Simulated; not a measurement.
# Ga: valence-band photoemission, part 2 of 3

Aim: the valence spectrum of Ga from He I to hard X-rays, and which orbitals make each feature.

DFT, PBE, plane-wave PAW, default files, scalar-relativistic (the session's first sound run).

So far. Step 2 (Self-consistent run, DOS and bands): The DOS rests on a finite mesh, so a small value at the Fermi level is uncertain. At the Fermi level the DOS is 0.67 states/eV a cell, and on the broadened curves Ga 4p holds 81 % of the total there.

## (3) With spin–orbit coupling

This step: DFT, PBE, plane-wave PAW, default files, with spin-orbit coupling.

Spin–orbit coupling splits and shifts levels of heavy atoms, so the bands are solved again with spinors.

The input, input.yaml:

```yaml
crystal:
  lattice:
    - [2.2615, -3.8305, 0.0]
    - [2.2615, 3.8305, 0.0]
    - [0.0, 0.0, 4.524]
  atoms:
    - { symbol: Ga, position: [0.3451, 0.6549, 0.419] }
    - { symbol: Ga, position: [0.1549, 0.8451, 0.919] }
    - { symbol: Ga, position: [0.6549, 0.3451, 0.581] }
    - { symbol: Ga, position: [0.8451, 0.1549, 0.081] }
kpoints:
  mp_grid: { grid: [10, 10, 8] }
  band_path:
    path:
      - [[0.0, 0.0, 0.0], [-0.5, 0.5, 0.0], [-0.337141, 0.662859, 0.0]]
      - [[0.337141, 0.337141, 0.0], [0.0, 0.0, 0.0], [0.0, 0.0, 0.5], [0.337141, 0.337141, 0.5]]
      - [[-0.337141, 0.662859, 0.5], [-0.5, 0.5, 0.5], [-0.5, 0.5, 0.0]]
      - [[0.0, 0.0, 0.0], [0.0, 0.5, 0.0], [0.0, 0.5, 0.5]]
    npoints: 10
scf:
  occupations: { method: fermi_dirac, width: 0.05 }
  n_extra_bands: 24
hamiltonian:
  xc: pbe
  pseudopotentials: { kind: paw_fr }
output:
  forces: true
  stress: true
  dos:
    projected: true
    de: 0.05
    e_range: [-30, 12]
    nscf_kmesh: { grid: [16, 16, 14] }
    method: { smearing: { sigma: 0.08, scheme: gaussian } }
  fatbands: true
magnetization:
  noncollinear: true
  spin_orbit: true
```

On the command line:

```bash
$ dft run input.yaml --threads 2 --pin off --max-ram 4096MiB --backend cpu --events-out ev --progress --plain --runs-dir out
```

Numbers of over 12 decimals in the logs are rounded to 6 here.

What it wrote:

```text
[...]
non-collinear run that drives no moment, with spin-orbit: no starting moment large enough to seed its density (crystal.atoms[].spin), no starting occupations that ask for one, no magnetisation constraint and no magnetic field, so the semilocal B_xc is pinned to zero
Crystal: 4 atoms, lattice volume = 78.380 Å³
Basis set: ecut = 420 eV, 1517 PW (Γ), exchange–correlation on 60×60×64 points (8 copies of the dense FFT grid, shifted against one another)
Bands: 76, of which v1, the nominal top of the filled ones, is band 52 counted from 1 (51 counted from 0)
Symmetry: 8 space group operations + 8 with time reversal
[...]
k-points: 155 of 800
Projection manifold: j_resolved (fully-relativistic pseudo-atomic orbitals)
[...]
SCF iter   1: F=—  HF=-15132.472135 eV  |F-HF|=—  |Δ(HF+E_count)|=         —  Δρ=2.77e-2  dr2=4.64e-1  dr2_m=0.00e0 (ungated)  ethr=3.10e-3  |M|=0.00e0 ∫|m|=0.00e0 μB  |m|>n=0.0e0 m-floor=0.0e0 τ_xc=0.0e0  β_m=0.30  ⟨swp⟩=5.1  Hψ=24105  notcnv=0  defer=1394
[...]
spin=Noncollinear: Kerker preconditioning applied to the charge; magnetization (m_x, m_y, m_z) channels mix plain (no charge-response kernel on spin).
SCF iter   2: F=—  HF=-15132.405531 eV  |F-HF|=—  |Δ(HF+E_count)|=   6.66e-2  Δρ=2.16e-2  dr2=2.67e-1  dr2_m=0.00e0 (ungated)  ethr=8.92e-4  |M|=0.00e0 ∫|m|=0.00e0 μB  |m|>n=0.0e0 m-floor=0.0e0 τ_xc=0.0e0  β_m=0.61  ⟨swp⟩=2.0  Hψ=7401  notcnv=0  defer=2478
[...]
SCF iter   8: F=-15132.380405 eV  HF=-15132.380405 eV  |F-HF|=4.64e-8  |Δ(HF+E_count)|=   7.37e-7  Δρ=1.39e-5  dr2=9.40e-8  dr2_m=0.00e0 (ungated)  ethr=1.92e-10  |M|=0.00e0 ∫|m|=0.00e0 μB  |m|>n=0.0e0 m-floor=0.0e0 τ_xc=0.0e0  ⟨swp⟩=8.8  Hψ=32650  notcnv=0
SCF 1 converged in 8 iterations: F = -15132.380405 eV  dr2 = 9.40e-8
[...]
NSCF: frozen V_eff on 94 k-points
[...]
SCF converged after 8 iterations
Magnetization: |M| = 0.0000 μB,  M = (+0.0000, +0.0000, +0.0000) μB
Absolute magnetization: 0.0000 μB (∫|m|)
  site 0: m = (+0.0000, +0.0000, +0.0000) μB, |m| = 0.0000 μB  (R = 1.02 Å)
  site 1: m = (+0.0000, +0.0000, +0.0000) μB, |m| = 0.0000 μB  (R = 1.02 Å)
  site 2: m = (+0.0000, +0.0000, +0.0000) μB, |m| = 0.0000 μB  (R = 1.02 Å)
  site 3: m = (+0.0000, +0.0000, +0.0000) μB, |m| = 0.0000 μB  (R = 1.02 Å)
Free energy (F): -15132.380405 eV
[...]
Internal energy: -15132.371909 eV  (E = F + TS)
E sigma→0 (E₀):  -15132.376157 eV
Entropy (-TS):   -0.008496 eV (-2.124 meV/atom)
Fermi energy:    9.015901 eV
[...]
--- Forces (eV/Å), atoms counted from 1 ---
  atom   1  Ga     0.00000000     0.12259532    -0.03654258
  atom   2  Ga    -0.00000000    -0.12259532    -0.03654258
  atom   3  Ga    -0.00000000    -0.12259532     0.03654258
  atom   4  Ga     0.00000000     0.12259532     0.03654258
  max |Σ_I F_I| component: 1.39e-17 eV/Å
--- Stress (GPa, compression-positive) ---
        1.856834       0.000000       0.000000
        0.000000       2.223472       0.000000
        0.000000       0.000000       1.507355
  P = ⅓ Tr σ = 1.8626 GPa (18.626 kbar)
--- Band table (eV; the first three rows and the last of 155) ---
  k-point 0: bands = [... 48 lower, 7.3675, 7.3675, 8.2691, 8.2691, 9.9603, 9.9603, 9.9833, 9.9833, ... 20 higher]
  k-point 1: bands = [... 48 lower, 7.4859, 7.4859, 8.3486, 8.3486, 9.7724, 9.7724, 10.1255, 10.1255, ... 20 higher]
  k-point 2: bands = [... 48 lower, 7.9451, 7.9451, 8.5664, 8.5664, 9.7478, 9.7478, 10.1184, 10.1184, ... 20 higher]
  k-point 154: bands = [... 48 lower, 7.7948, 7.7948, 7.7948, 7.7948, 8.1259, 8.1259, 8.1259, 8.1259, ... 20 higher]
```

The job ended after 8.7 min (2 threads of Arm Neoverse V2, shared host; peak memory 2.7 GiB; 17 min of CPU time).

This step gave:

* free energy: -15132.3804 eV
* energy at zero smearing: -15132.3762 eV
* smearing term TS: 0.008496 eV
* Fermi energy: 9.016 eV
* pressure: 1.863 GPa
* DOS at the Fermi level: 0.84 states/eV/cell

Electronic bands along the path, in eV, zero at the Fermi level; # counts the bands kept:

| point | #9 | #10 | #11 | #12 | #13 | #14 | #15 | #16 |
| --- | --- | --- | --- | --- | --- | --- | --- | --- |
| Γ | -1.68 | -1.68 | -0.78 | -0.78 | 0.92 | 0.92 | 0.94 | 0.94 |
| Y | -1.70 | -1.70 | -1.48 | -1.48 | 1.09 | 1.09 | 1.21 | 1.21 |
| C0 | -1.02 | -1.02 | -0.25 | -0.25 | -0.10 | -0.10 | 1.01 | 1.01 |
| jump to Σ0 | -1.02 | -1.02 | -0.25 | -0.25 | -0.10 | -0.10 | 1.01 | 1.01 |
| Γ | -1.68 | -1.68 | -0.78 | -0.78 | 0.92 | 0.92 | 0.94 | 0.94 |
| Z | -0.03 | -0.03 | -0.03 | -0.03 | 0.09 | 0.09 | 0.09 | 0.09 |
| A0 | -3.61 | -3.61 | -3.61 | -3.61 | 4.06 | 4.06 | 4.10 | 4.10 |
| jump to E0 | -3.61 | -3.61 | -3.61 | -3.61 | 4.06 | 4.06 | 4.10 | 4.10 |
| T | -1.25 | -1.25 | -1.25 | -1.25 | -0.92 | -0.92 | -0.92 | -0.92 |
| Y | -1.70 | -1.70 | -1.48 | -1.48 | 1.09 | 1.09 | 1.21 | 1.21 |
| jump to Γ | -1.68 | -1.68 | -0.78 | -0.78 | 0.92 | 0.92 | 0.94 | 0.94 |
| S | -1.31 | -1.31 | -1.31 | -1.31 | 0.76 | 0.76 | 0.76 | 0.76 |
| R | -1.55 | -1.55 | -1.54 | -1.54 | 0.50 | 0.50 | 0.52 | 0.52 |

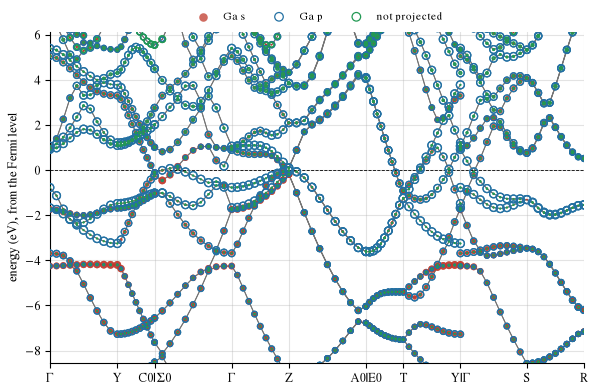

Electronic bands along the path; dots are coloured as in the legend, and their area grows with the weight.

Side by side:

| quantity | this run | base run | difference |
| --- | --- | --- | --- |
| DOS at the Fermi level (states/eV/cell) | 0.84 | 0.6659 | 0.174 |

Of the bands kept, 6 cross the Fermi level on this path (spinor bands, one electron each).

## (4) With r²SCAN

This step: DFT, r2SCAN, plane-wave PAW, default files, scalar-relativistic.

The run is repeated with r²SCAN on the same cell, to see how much the levels hang on the functional.

Edit input.yaml of step 3 so:

```diff
@@ -21,6 +21,6 @@
   occupations: { method: fermi_dirac, width: 0.05 }
-  n_extra_bands: 24
+  n_extra_bands: 12
 hamiltonian:
-  xc: pbe
-  pseudopotentials: { kind: paw_fr }
+  xc: r2scan
+  pseudopotentials: { kind: paw }
 output:
@@ -33,6 +33,2 @@
     nscf_kmesh: { grid: [16, 16, 14] }
-    method: { smearing: { sigma: 0.08, scheme: gaussian } }
   fatbands: true
-magnetization:
-  noncollinear: true
-  spin_orbit: true
```

What it wrote:

```text
[...]
Crystal: 4 atoms, lattice volume = 78.380 Å³
Basis set: ecut = 500 eV, 1997 PW (Γ), exchange–correlation on 144×144×144 points (64 copies of the dense FFT grid, shifted against one another)
Bands: 38, of which v1, the nominal top of the filled ones, is band 26 counted from 1 (25 counted from 0)
Symmetry: 8 space group operations
[...]
k-points: 155 of 800
[...]
SCF iter   1: F=—  HF=-15161.035980 eV  |F-HF|=—  |Δ(HF+E_count)|=         —  Δρ=1.12e-2  dr2=4.11e-2  dr2_τ=4.49e-3  ethr=1.77e-3  ⟨swp⟩=5.4  Hψ=23876  notcnv=0  defer=71
[...]
SCF iter   7: F=-15161.056309 eV  HF=-15161.056309 eV  |F-HF|=4.35e-9  |Δ(HF+E_count)|=   1.42e-7  Δρ=5.27e-6  dr2=3.43e-8  dr2_τ=4.67e-10  ethr=1.92e-10  ⟨swp⟩=7.7  Hψ=32017  notcnv=0
SCF 1 converged in 7 iterations: F = -15161.056309 eV  dr2 = 3.43e-8
[...]
SCF converged after 7 iterations
Free energy (F): -15161.056309 eV
[...]
Internal energy: -15161.048719 eV  (E = F + TS)
E sigma→0 (E₀):  -15161.052514 eV
Entropy (-TS):   -0.007590 eV (-1.898 meV/atom)
Fermi energy:    8.899101 eV
[...]
--- Forces (eV/Å), atoms counted from 1 ---
  atom   1  Ga     0.00000000     0.14250995    -0.05732034
  atom   2  Ga    -0.00000000    -0.14250995    -0.05732034
  atom   3  Ga    -0.00000000    -0.14250995     0.05732034
  atom   4  Ga     0.00000000     0.14250995     0.05732034
  max |Σ_I F_I| component: 4.16e-17 eV/Å
--- Stress (GPa, compression-positive) ---
       -1.406581       0.000000       0.000000
        0.000000      -1.087020       0.000000
        0.000000       0.000000      -1.098487
  P = ⅓ Tr σ = -1.1974 GPa (-11.974 kbar)
--- Band table (eV; the first three rows and the last of 155) ---
  k-point 0: bands = [... 22 lower, 5.0492, 7.0833, 7.2275, 8.0358, 9.8754, 10.0485, 10.0752, 14.3348, ... 8 higher]
  k-point 1: bands = [... 22 lower, 6.4122, 7.2072, 7.3373, 8.1162, 9.7499, 10.0731, 10.4392, 13.4307, ... 8 higher]
  k-point 2: bands = [... 22 lower, 7.5719, 7.6659, 7.7853, 8.3367, 9.7560, 10.0339, 10.7525, 12.7962, ... 8 higher]
  k-point 154: bands = [... 22 lower, 3.3171, 3.3171, 7.5724, 7.5724, 8.0405, 8.0405, 15.9937, 15.9937, ... 8 higher]
```

Wall time 75 s (2 threads); peak memory 1.2 GiB.

This step gave:

| Quantity | Value |
| --- | --- |
| free energy | -15161.0563 eV |
| energy at zero smearing | -15161.0525 eV |
| smearing term TS | 0.007590 eV |
| Fermi energy | 8.899 eV |
| pressure | -1.197 GPa |
| share of occupied states in no projected shell | 0.0015 of the occupied states in the window |
| DOS at the Fermi level | 0.5953 states/eV/cell |

Electronic bands along the path, in eV, zero at the Fermi level; # counts the bands kept:

| point | #3 | #4 | #5 | #6 | #7 | #8 | #9 | #10 |
| --- | --- | --- | --- | --- | --- | --- | --- | --- |
| Γ | -3.88 | -1.84 | -1.70 | -0.89 | 0.95 | 1.12 | 1.15 | 5.41 |
| Y | -4.33 | -3.47 | -1.72 | -1.60 | 1.13 | 1.33 | 3.57 | 3.94 |
| C0 | -6.83 | -1.16 | -1.10 | -0.33 | 0.01 | 1.19 | 2.17 | 2.94 |
| jump to Σ0 | -6.83 | -1.16 | -1.10 | -0.33 | 0.01 | 1.19 | 2.17 | 2.94 |
| Γ | -3.88 | -1.84 | -1.70 | -0.89 | 0.95 | 1.12 | 1.15 | 5.41 |
| Z | -0.12 | -0.12 | -0.04 | -0.04 | 0.03 | 0.03 | 2.23 | 2.23 |
| A0 | -6.30 | -6.30 | -3.77 | -3.77 | 4.29 | 4.29 | 5.37 | 5.37 |
| jump to E0 | -6.30 | -6.30 | -3.77 | -3.77 | 4.29 | 4.29 | 5.37 | 5.37 |
| T | -5.61 | -5.61 | -1.35 | -1.35 | -0.89 | -0.89 | 7.07 | 7.07 |
| Y | -4.33 | -3.47 | -1.72 | -1.60 | 1.13 | 1.33 | 3.57 | 3.94 |
| jump to Γ | -3.88 | -1.84 | -1.70 | -0.89 | 0.95 | 1.12 | 1.15 | 5.41 |
| S | -3.60 | -3.60 | -1.45 | -1.45 | 0.91 | 0.91 | 4.33 | 4.33 |
| R | -6.50 | -6.50 | -1.68 | -1.68 | 0.69 | 0.69 | 7.49 | 7.49 |

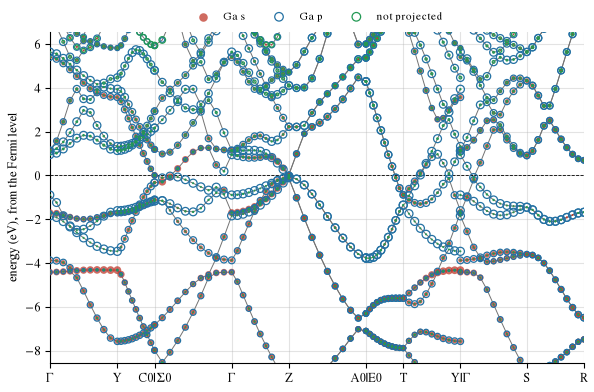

Electronic bands along the path; dots are coloured as in the legend, and their area grows with the weight.

Simulated valence spectra by photon energy, shown to 13 eV, since a deeper line would dwarf them at some energies; the 100 % can be that line's tail at the edge; this run's widths, added to any smearing of the DOS itself: Gaussian 0.1 eV, Lorentzian 0.2 eV plus 0.03 an eV of depth. Intensity against binding energy, zero at the Fermi level; values in % of the maximum within 13 eV:

| binding energy (eV) | 21.2 eV | 40.8 eV | 400 eV | 1486.7 eV | 5950 eV |
| --- | --- | --- | --- | --- | --- |
| 0 | 22.4 | 9.15 | 5.33 | 14.2 | 20.1 |
| 2 | 78.9 | 26.5 | 13.1 | 44.4 | 69.6 |
| 4 | 33.8 | 21.4 | 11.8 | 37.4 | 72.5 |
| 6 | 33.7 | 27.2 | 15.6 | 47.4 | 94.6 |
| 8 | 24.9 | 27.9 | 18.4 | 45.0 | 82.2 |
| 10 | 16.9 | 33.0 | 25.8 | 46.2 | 67.6 |
| 12 | - | 53.0 | 52.4 | 54.1 | 20.1 |

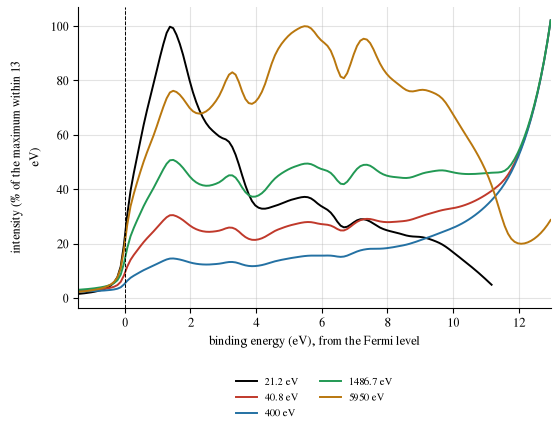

Intensity, plotted against binding energy.

Spectra as before, but with a recipe of its own (widths, and in some runs the light), which changes peak heights and what is resolved: Gaussian 0.1 eV, Lorentzian 0.2 eV plus 0.03 times the binding energy, linear light, analyser at 54.7°, Fermi edge at 20 K; some photon energies differ too.

Side by side:

| quantity | this run | base run | difference |
| --- | --- | --- | --- |
| DOS at the Fermi level (states/eV/cell) | 0.5953 | 0.6659 | -0.0706 |

## (5) With PBEsol

This step: DFT, PBEsol, plane-wave PAW, default files, scalar-relativistic.

The run is repeated with PBEsol on the same cell, to see how much the levels hang on the functional.

Edit input.yaml of step 4 so:

```diff
@@ -23,3 +23,3 @@
 hamiltonian:
-  xc: r2scan
+  xc: pbesol
   pseudopotentials: { kind: paw }
```

What it wrote:

```text
[...]
Crystal: 4 atoms, lattice volume = 78.380 Å³
Basis set: ecut = 420 eV, 1517 PW (Γ), exchange–correlation on 60×60×64 points (8 copies of the dense FFT grid, shifted against one another)
Bands: 38, of which v1, the nominal top of the filled ones, is band 26 counted from 1 (25 counted from 0)
Symmetry: 8 space group operations
[...]
k-points: 155 of 800
[...]
SCF iter   1: F=—  HF=-14972.794410 eV  |F-HF|=—  |Δ(HF+E_count)|=         —  Δρ=1.88e-3  dr2=2.75e-3  ethr=1.77e-3  ⟨swp⟩=5.3  Hψ=22806  notcnv=0  defer=160
[...]
SCF iter   8: F=-14972.790495 eV  HF=-14972.790495 eV  |F-HF|=6.26e-10  |Δ(HF+E_count)|=   6.87e-8  Δρ=1.67e-6  dr2=3.17e-9  ethr=1.92e-10  ⟨swp⟩=8.4  Hψ=27228  notcnv=0
SCF 1 converged in 8 iterations: F = -14972.790495 eV  dr2 = 3.17e-9
[...]
SCF converged after 8 iterations
Free energy (F): -14972.790495 eV
[...]
Internal energy: -14972.781878 eV  (E = F + TS)
E sigma→0 (E₀):  -14972.786186 eV
Entropy (-TS):   -0.008617 eV (-2.154 meV/atom)
Fermi energy:    8.850186 eV
[...]
--- Forces (eV/Å), atoms counted from 1 ---
  atom   1  Ga     0.00000000     0.14208982    -0.04038854
  atom   2  Ga    -0.00000000    -0.14208982    -0.04038854
  atom   3  Ga    -0.00000000    -0.14208982     0.04038854
  atom   4  Ga     0.00000000     0.14208982     0.04038854
  max |Σ_I F_I| component: 4.16e-17 eV/Å
--- Stress (GPa, compression-positive) ---
       -1.531580       0.000000       0.000000
        0.000000      -1.223654       0.000000
        0.000000       0.000000      -1.905040
  P = ⅓ Tr σ = -1.5534 GPa (-15.534 kbar)
--- Band table (eV; the first three rows and the last of 155) ---
  k-point 0: bands = [... 22 lower, 5.1912, 7.1253, 7.2094, 8.1120, 9.7892, 9.8103, 9.9208, 13.9347, ... 8 higher]
  k-point 1: bands = [... 22 lower, 6.4722, 7.2291, 7.3272, 8.1923, 9.6001, 9.9539, 10.2421, 13.0550, ... 8 higher]
  k-point 2: bands = [... 22 lower, 7.5392, 7.6740, 7.7827, 8.4129, 9.5772, 9.9516, 10.6154, 12.4208, ... 8 higher]
  k-point 154: bands = [... 22 lower, 3.4787, 3.4787, 7.6336, 7.6336, 7.9457, 7.9457, 15.5273, 15.5273, ... 8 higher]
```

The job ended after 39 s (2 threads; peak memory 0.92 GiB; 77 s of CPU time).

Numbers from this step:

| Quantity | Value |
| --- | --- |
| free energy | -14972.7905 eV |
| energy at zero smearing | -14972.7862 eV |
| smearing term TS | 0.008617 eV |
| Fermi energy | 8.850 eV |
| pressure | -1.553 GPa |
| share of occupied states in no projected shell | 0.0013 of the occupied states in the window |
| DOS at the Fermi level | 0.672 states/eV/cell |

Electronic bands along the path, in eV, zero at the Fermi level; # counts the bands kept:

| point | #3 | #4 | #5 | #6 | #7 | #8 | #9 | #10 |
| --- | --- | --- | --- | --- | --- | --- | --- | --- |
| Γ | -3.69 | -1.75 | -1.67 | -0.77 | 0.91 | 0.93 | 1.04 | 5.05 |
| Y | -4.20 | -3.25 | -1.70 | -1.48 | 1.08 | 1.20 | 3.31 | 3.76 |
| C0 | -6.56 | -1.04 | -1.01 | -0.23 | -0.10 | 0.99 | 2.00 | 2.75 |
| jump to Σ0 | -6.56 | -1.04 | -1.01 | -0.23 | -0.10 | 0.99 | 2.00 | 2.75 |
| Γ | -3.69 | -1.75 | -1.67 | -0.77 | 0.91 | 0.93 | 1.04 | 5.05 |
| Z | -0.18 | -0.18 | 0.04 | 0.04 | 0.05 | 0.05 | 2.09 | 2.09 |
| A0 | -6.04 | -6.04 | -3.62 | -3.62 | 4.08 | 4.08 | 5.08 | 5.08 |
| jump to E0 | -6.04 | -6.04 | -3.62 | -3.62 | 4.08 | 4.08 | 5.08 | 5.08 |
| T | -5.40 | -5.40 | -1.25 | -1.25 | -0.93 | -0.93 | 6.65 | 6.65 |
| Y | -4.20 | -3.25 | -1.70 | -1.48 | 1.08 | 1.20 | 3.31 | 3.76 |
| jump to Γ | -3.69 | -1.75 | -1.67 | -0.77 | 0.91 | 0.93 | 1.04 | 5.05 |
| S | -3.46 | -3.46 | -1.30 | -1.30 | 0.74 | 0.74 | 4.08 | 4.08 |
| R | -6.21 | -6.21 | -1.54 | -1.54 | 0.49 | 0.49 | 7.11 | 7.11 |

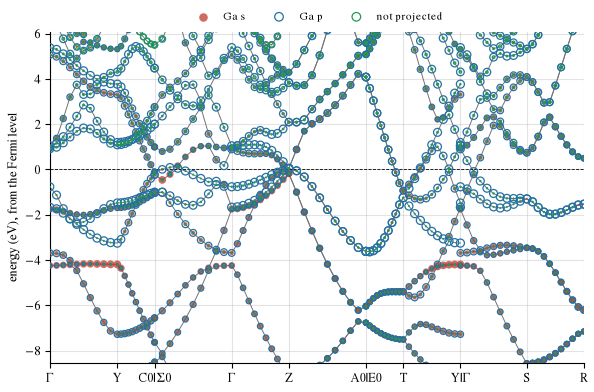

Electronic bands along the path; dots are coloured as in the legend, and their area grows with the weight.

The DOS has structure finer than the step of the table below, so its rows give means over 2 eV, whole bins alone (the curve runs from -16.6 to 8.07 eV). Peaks (eV: height): total -15.0: 84.0, -14.6: 72.7; Ga 4p -1.2: 1.88, 3.8: 1.55, 5.0: 1.63, 6.3: 1.59; Ga 4s -7.1: 0.644, -5.5: 0.627, -3.2: 0.483, 1.1: 0.787; Ga 3d -15.0: 83.5, -14.6: 72.6.

Table of DOS by E, zero at the Fermi level; means over each step; values in states/eV/cell:

| E (eV) | total | Ga 4p | Ga 4s | Ga 3d |
| --- | --- | --- | --- | --- |
| -14 | 15.1 | 0.0406 | 0.0205 | 15.1 |
| -12 | 0.00171 | 1.2e-4 | 0.00158 | 0 |
| -10 | 0.549 | 0.206 | 0.335 | 0.00316 |
| -8 | 0.921 | 0.417 | 0.489 | 0.0102 |
| -6 | 1.11 | 0.535 | 0.559 | 0.0115 |
| -4 | 1.12 | 0.632 | 0.477 | 0.0100 |
| -2 | 1.65 | 1.34 | 0.289 | 0.0114 |
| 0 | 1.24 | 0.960 | 0.247 | 0.00876 |
| 2 | 1.81 | 1.23 | 0.491 | 0.0102 |
| 4 | 1.99 | 1.46 | 0.350 | 0.00820 |
| 6 | 1.99 | 1.42 | 0.268 | 0.00520 |

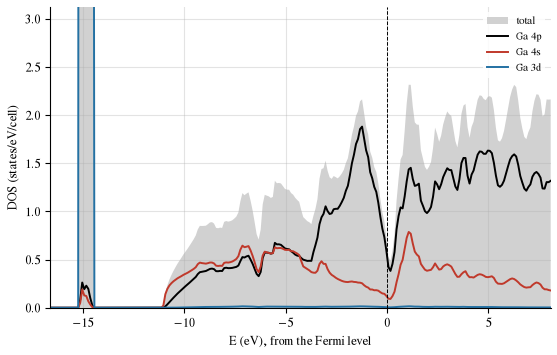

DOS against E. The peaks of deep states run off the scale.

The two runs compared:

| quantity | this run | base run | difference |
| --- | --- | --- | --- |
| DOS at the Fermi level (states/eV/cell) | 0.672 | 0.6659 | 0.00610 |

[end of part 2 of 3]

[Logs are printed without paths, hosts, clocks, repeated set-up lines and the standing remarks that a program may print on its own settings, such as how far it seeks lower states.]

[Hosts, paths, dates, database ids (printed as entryN), source tags and the programs' standing remarks are cut or masked in the printed files.]

[Maps of the electrostatic potential energy from the program leave out the sawtooth potential of an applied field or a dipole correction, so their vacuum need not be flat; work functions include it.]

[Peak lists hold at most the 14 tallest peaks of each spectrum; further lines can be left out.]
